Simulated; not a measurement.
# Electronic density of states of 1T-CdBr₂ trilayer

1T-CdBr₂ trilayer; a = 3.950 Å in the plane. Computed with LDA (a plane-wave cutoff of 420 eV and 12 × 12 × 1 k-points). The curves are smoothed (Gaussian, σ = 0.1 eV). Zero is the top of the valence band. Much of the empty weight without a curve is what the projection leaves unassigned; the run counts them as Cd 5p, though other empty shells have a part in them.

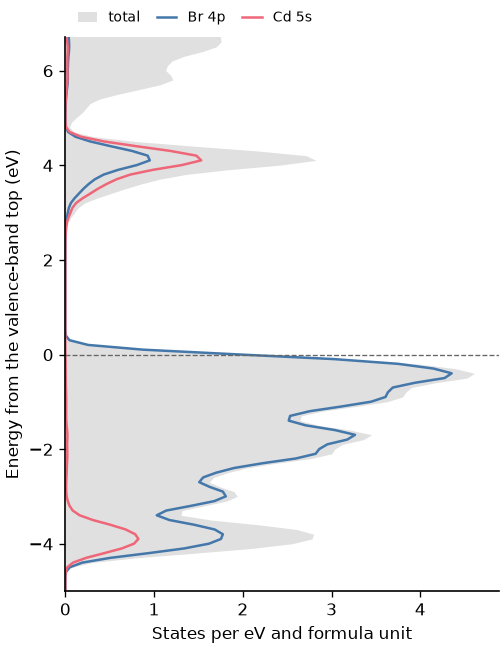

At the top of the valence band, within 1 eV of its edge, the states are nearly all Br 4p (95 %). A gap of 2.7 eV follows; the lowest empty states (up to 1.5 eV above the edge) are a mix of Cd 5s (54 %) and Br 4p (32 %). The highest peak of filled states in the plot, at about −0.4 eV, is almost purely Br 4p (95 %). The upper valence band spans 4.4 eV and holds 12 electrons per formula unit.

LDA as a rule gives too small a gap.

Cost of the run (SCF, states at listed k-points, fields at the nuclei and DOS, LDA, CdBr2, 9 atoms, k-mesh 12×12×1, cutoff 420 eV): 17 s of wall time on 4 threads of AMD EPYC 9R14 (Zen 4), shared host.
